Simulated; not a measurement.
# Magnetic order in a calculation of MnCu₂SnS₄

MnCu₂SnS₄, tetragonal, space group I4̄2m (No. 121). Collinear spins, PBEsol+U. Red arrows stand for moments up, blue ones for moments down; the arrows' direction in space is only a way to draw them. Other atoms are drawn small. Thin lines mark a cell that repeats in the calculation.

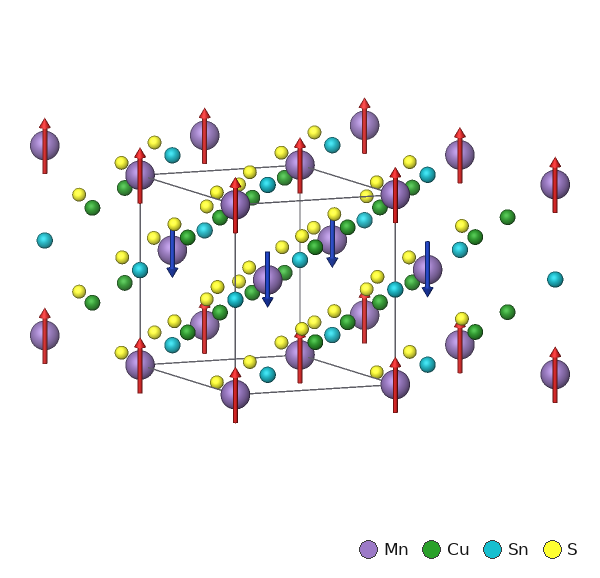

The Mn atoms carry 4.19 μB each, as the program attributes them to the atoms. Counted once each, as many moments point up as down, so the order is antiferromagnetic; the picture shows some atoms more than once. Seen from any one Mn atom, all four Mn at 5.51 Å are antiparallel; of the 8 Mn at 6.67 Å, 4 are parallel and 4 antiparallel. Whether this order is the lowest in energy takes runs of other orders to tell.

Run time: 2.2 min on 4 threads of Arm Neoverse V1, shared host (SCF, PBEsol+U, spin-polarised, MnCu2SnS4, 16 atoms, k-mesh 6×6×3, cutoff 420 eV).
